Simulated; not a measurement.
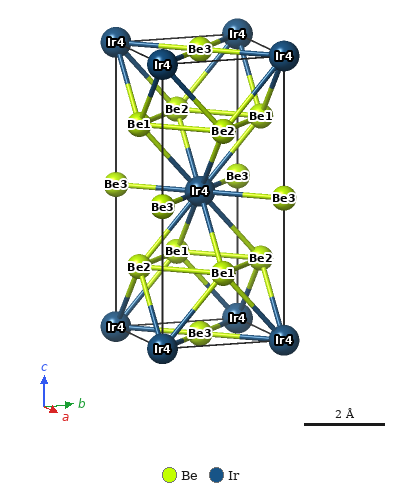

Figure 1. The structure as given in the input (ball-and-stick view of the cell 2 times as large as that of the calculation, set on its symmetry axes, seen slightly off an axis; atoms are numbered from 1 in the order of the input). An atom can appear more than once, as a periodic image.

## Run report: Be₃Ir, single-point calculation

- system: Be₃Ir (I4/mmm, 4 atoms in the cell)
- method: DFT, r2SCAN, plane waves, PAW, no spin polarisation

The structure derives from a Materials Project entry. Some settings of this run were made unusual or wrong on purpose. Figures and captions count atoms from 1; the log counts them from 0 in places.

**Input file**
```yaml
crystal:
  lattice:
    - [-1.6316081332, 1.6316081332, 3.6255724749]
    - [1.6316081332, -1.6316081332, 3.6255724749]
    - [1.6316081332, 1.6316081332, -3.6255724749]
  atoms:
    - { symbol: Be, position: [0.75, 0.25, 0.5] }
    - { symbol: Be, position: [0.25, 0.75, 0.5] }
    - { symbol: Be, position: [0.5, 0.5, 0.0] }
    - { symbol: Ir, position: [0.0, 0.0, 0.0] }
basis:
  ecutwfc: 500
  ecutrho_ratio: 4
kpoints:
  mp_grid: { grid: [1, 1, 1] }
hamiltonian:
  xc: r2scan
scf:
  occupations: { method: gaussian, width: 0.05 }
  max_iter: 100
output:
  forces: true
  stress: true
```

Run on 4 threads of Arm Neoverse V1, 24 GiB of memory available, shared host.

Run as:
```bash
dft run input.yaml --threads 4 --pin off --max-ram 9216MiB --backend cpu --events-out ev --progress --plain --runs-dir out
```

**The program's output**
```
Engine: dft, aarch64-unknown-linux-gnu
Pseudopotentials: kind: paw
Pseudopotential: Be, paw, valence charge 2, recommended cutoff 500 eV (meta_gga), Be.paw
Pseudopotential: Ir, paw, valence charge 17, recommended cutoff 500 eV (meta_gga), Ir.paw
Functional definition: r2SCAN
  parameter k0 = 0.174
  parameter k1 = 0.065
  parameter a1 = 4.9479
  exchange = r2scan_x(k0 = k0, k1 = k1, a1 = a1)
  correlation = r2scan_c
Crystal: 4 atoms, lattice volume = 38.607 Å³
Basis set: ecut = 500 eV, 997 PW (Γ), exchange–correlation on 128×128×128 points (64 copies of the dense FFT grid, shifted against one another)
Bands: 16, of which v1, the nominal top of the filled ones, is band 12 counted from 1 (11 counted from 0)
Symmetry: 16 space group operations
Space group: I4/mmm (ITA 139), of the structure as read, at distance tolerance 3.4e-5 Å
k-points: 1
Non-local potential: Be, projectors of the file, l = 0: 2, l = 1: 2, l = 2: 1
Non-local potential: Ir, projectors of the file, l = 0: 3, l = 1: 2, l = 2: 2, l = 3: 1
PAW form: soft (Blöchl's): semilocal exchange-correlation on the pseudo side does not see the compensation charge
PAW frozen core: Be, regenerated for the run's functional (the file was generated under x = pbe(κ = 0.804, μ = 0.2195149727645171), c = pbe(β = 0.06672455060314922))
PAW frozen core: Ir, regenerated for the run's functional (the file was generated under x = pbe(κ = 0.804, μ = 0.2195149727645171), c = pbe(β = 0.06672455060314922))
PAW one-centre angular grid: Be, 302 points (default); XC on 255 of its mesh's 2635 points in the sphere
PAW one-centre angular grid: Ir, 590 points (default); XC on 160 Gauss nodes
Initial density: superposition of atomic densities (neutral atoms: chi_scale 0, normalization atom), corrected by the library's trained network
Initial wavefunctions: pseudopotential atomic-orbital guess
Functional: x = r2scan, c = r2scan; τ floored in thin density (d = 2e-4 eV/Å³)
SCF iter   1: F=—  HF=-12227.089563 eV  |F-HF|=—  |Δ(HF+E_count)|=         —  Δρ=5.96e-2  dr2=1.97e0  dr2_τ=2.25e-1  ethr=1.77e-3  ⟨swp⟩=6.0  Hψ=78  notcnv=0
preconditioner: auto → none  [insulator: Δε(μ)=5.924 eV  Ē_g=9.954 eV  σ=0.050 eV  W_gap=0.75  n_scr=10 (ndim 8)  ℏωp=23.1 eV  f_vac=0.000  D(μ)=35.95/eV (n_scr^D=1418)  ε∞_Penn≈6.4]
SCF iter   2: F=—  HF=-12226.680792 eV  |F-HF|=—  |Δ(HF+E_count)|=   4.09e-1  Δρ=3.94e-2  dr2=6.44e-1  dr2_τ=1.10e-1  ethr=1.77e-3  ⟨swp⟩=2.0  Hψ=39  notcnv=0
SCF iter   3: F=—  HF=-12226.637322 eV  |F-HF|=—  |Δ(HF+E_count)|=   4.35e-2  Δρ=2.01e-2  dr2=2.00e-1  dr2_τ=5.08e-2  ethr=1.77e-3  ⟨swp⟩=2.0  Hψ=35  notcnv=0
SCF iter   4: F=—  HF=-12226.616918 eV  |F-HF|=—  |Δ(HF+E_count)|=   2.04e-2  Δρ=8.67e-3  dr2=2.61e-2  dr2_τ=4.12e-4  ethr=8.69e-4  ⟨swp⟩=2.0  Hψ=26  notcnv=0
SCF iter   5: F=—  HF=-12226.623896 eV  |F-HF|=—  |Δ(HF+E_count)|=   6.98e-3  Δρ=1.58e-3  dr2=7.00e-4  dr2_τ=2.56e-5  ethr=1.13e-4  ⟨swp⟩=2.0  Hψ=36  notcnv=0
SCF iter   6: F=—  HF=-12226.624353 eV  |F-HF|=—  |Δ(HF+E_count)|=   4.57e-4  Δρ=2.00e-4  dr2=1.59e-5  dr2_τ=6.03e-7  ethr=3.04e-6  ⟨swp⟩=2.0  Hψ=25  notcnv=0
SCF iter   7: F=—  HF=-12226.624305 eV  |F-HF|=—  |Δ(HF+E_count)|=   4.84e-5  Δρ=2.94e-5  dr2=3.68e-7  dr2_τ=4.36e-8  ethr=6.93e-8  ⟨swp⟩=2.0  Hψ=25  notcnv=0
SCF iter   8: F=-12226.624305 eV  HF=-12226.624305 eV  |F-HF|=8.89e-10  |Δ(HF+E_count)|=   2.41e-7  Δρ=2.71e-6  dr2=1.98e-9  dr2_τ=2.16e-10  ethr=4.35e-10  ⟨swp⟩=5.0  Hψ=54  notcnv=0
SCF 1 converged in 8 iterations: F = -12226.624305 eV  dr2 = 1.98e-9
  greatest PAW one-centre occupation: 1.001 electrons in one spin orbital (limit 2), on the Ir atom at site 3 (counted from 0), in its partial waves of l = 1
```

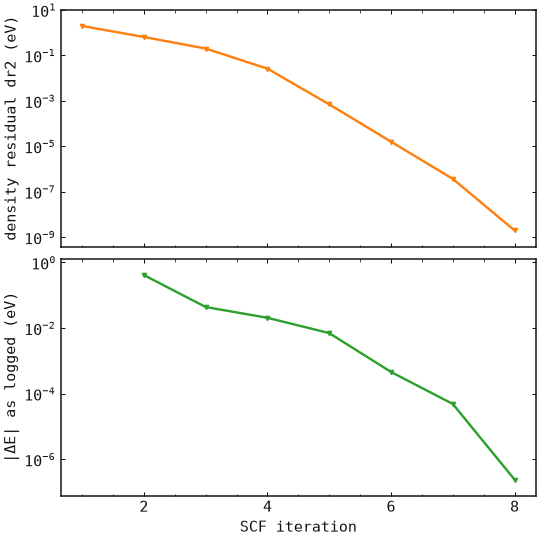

Figure 2. Convergence of the self-consistent field: density residual dr2 and size of the energy change against the SCF iteration. The residual falls at every step.

```
SCF converged after 8 iterations
Free energy (F): -12226.624305 eV
Harris-Foulkes:  -12226.624305 eV  (|F-HF|=8.89e-10)
Internal energy: -12226.579365 eV  (E = F + TS)
E sigma→0 (E₀):  -12226.601835 eV
Entropy (-TS):   -0.044940 eV (-11.235 meV/atom)
Fermi energy:    18.578602 eV
--- Per-component energies (eV) ---
  E_band       = -226.338250
  E_kinetic    = 694.529614
  E_local      = -1926.338783  (includes V_loc(G=0)·N_el)
  E_nonlocal   = 82.632484
  E_hartree    = 772.400953
  E_xc         = -313.451729
  E_vxc        = -402.937794  (∫ρ·V_xc dr)
  E_paw        = -9431.764952  (= ΣΔE_a)
  E_vpaw       = -243.147113  (= ΣTr[D̂ρ^β])
  E_aug_tail   = -0.000022  (compensation charges beyond the density's cutoff)
  E_vtau       = 24.123018  (kinetic-family band-sum trace: ∫τ·v_τ [+ j·A + Jᵃ·Aᵃ] dr)
  E_ewald      = -2104.233955
  E_core_change = -0.352975  (= ΣΔE_core)
  E_smearing   = -0.044940  (= −TS)
  E_closure    = 0.000000  (closes the sum)
  Σ components = -12226.624305   (vs F -12226.624305, Δ=0.00e0)
--- Forces (eV/Å), atoms counted from 1 ---
  atom   1  Be     0.00000000     0.00000000     0.00000000
  atom   2  Be     0.00000000     0.00000000     0.00000000
  atom   3  Be    -0.00000000     0.00000000     0.00000000
  atom   4  Ir     0.00000000     0.00000000     0.00000000
  max |Σ_I F_I| component: 1.36e-24 eV/Å
--- Stress (GPa, compression-positive) ---
      -10.874223       0.000000       0.000000
        0.000000     -10.874223       0.000000
        0.000000       0.000000     -12.705310
  P = ⅓ Tr σ = -11.4846 GPa (-114.846 kbar)
```

**Outcome**

```tsv
quantity	value
outcome	converged
space group (tolerance 0.01 Å)	I4/mmm (139)
electrons treated	23
free energy	−12226.6243 eV
Fermi energy	18.579 eV
pressure	−11.48 GPa
largest force (length of the vector)	under 0.001 eV/Å
wall time	0.76 s (CPU time 2.2 s)
peak memory	0.41 GiB
```

This input holds a deliberate fault: one k-point for a small cell (`kpoints.mp_grid.grid`). One point cannot sample the zone of a small cell. The program still converged, but the numbers can't be taken as results for the intended system.
